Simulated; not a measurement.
# Relaxation around an O vacancy in Ga₂O₃

An O vacancy in Ga₂O₃, a crystal with space group C2/m: charge state +1, in a supercell of 119 atoms whose total spin moment was set to 1 μB. The atoms were relaxed with r²SCAN.

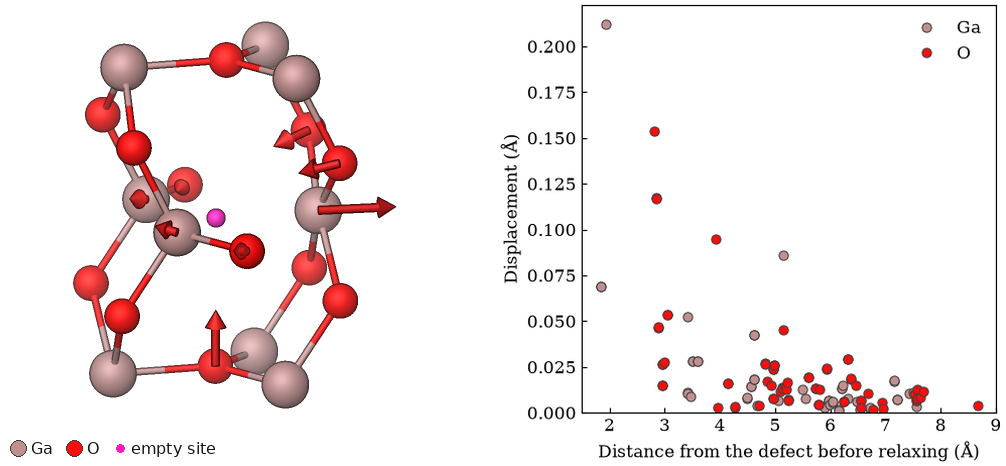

Left: the surroundings of the defect before relaxing, with arrows 7 times as long as the displacements. Right: how far each atom moves.

The nearest neighbours of the empty site are three Ga. Their distance from it grows from 1.87 to 1.94 Å on average. The largest displacement is 0.21 Å; beyond 4.6 Å, half the shortest distance between a defect and its periodic image, no atom moves by more than 0.09 Å.

Measured cost: 14 s on 1 × NVIDIA GB200 (shared by up to 2 runs) with 32 threads of Arm Neoverse V2, shared host (relaxation of atoms, r2SCAN, spin-polarised, Ga48O71, 119 atoms, charge +1, k-mesh 1×1×1, cutoff 500 eV).
